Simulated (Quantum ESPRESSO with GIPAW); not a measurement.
# BaAl₂Si₂O₈: ²⁹Si shift tensor and powder pattern

BaAl₂Si₂O₈ (space group P3̄, No. 147). The magnetic shielding tensors come from a GIPAW calculation (PBEsol, Quantum ESPRESSO), after the atoms had been relaxed in the given cell. Shifts (zero: tetramethylsilane) follow from the shieldings by a line fitted to 5 measured values of other solids, which scatter about it by 0.8 ppm. The plot shows what the Si site would give in a powder that doesn't spin, from the shielding tensor alone; couplings to other nuclei are left out, and 0.39 ppm of broadening is added. The tensor is scaled by the slope of the line, as the shift is.

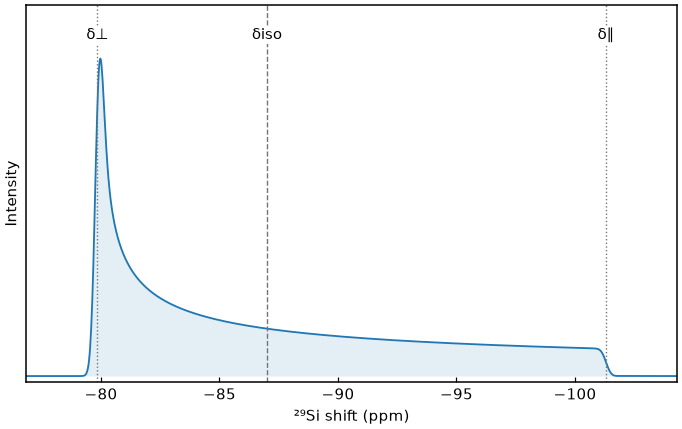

Each Si atom has four O at 1.60 to 1.65 Å, all of them bridging. Two of the three principal shifts coincide, so the pattern has one high edge at δ⊥ = −79.8 ppm, where the field lies across the unique axis, and runs out at δ∥ = −101.3 ppm, where it lies along it. Far more crystallites have the axis across the field than along it, which is why the edge at δ⊥ is the high one. The span is 21.5 ppm and the skew 1.00; the mean of the three, −87.0 ppm, is where the line stands under fast magic-angle spinning. The structure is taken as given: this run doesn't tell whether it is the form that the compound takes at room conditions.

Measured cost of this study's runs, whether or not they are used above (PBEsol, BaAl2Si2O8, 13 atoms, k-mesh 4×4×3, cutoff 55 Ry), all on 4 MPI ranks of Arm Neoverse V1, shared host:

| program | run | wall time |
| --- | --- | --- |
| Quantum ESPRESSO's pw.x | SCF | 3.2 min |
| Quantum ESPRESSO's gipaw.x | NMR shieldings | 12 min |

Each time is that of one step. Some steps read the files of earlier runs, which need not all be listed here.

[This study's Quantum ESPRESSO runs used a patched development version (8.0dev).]
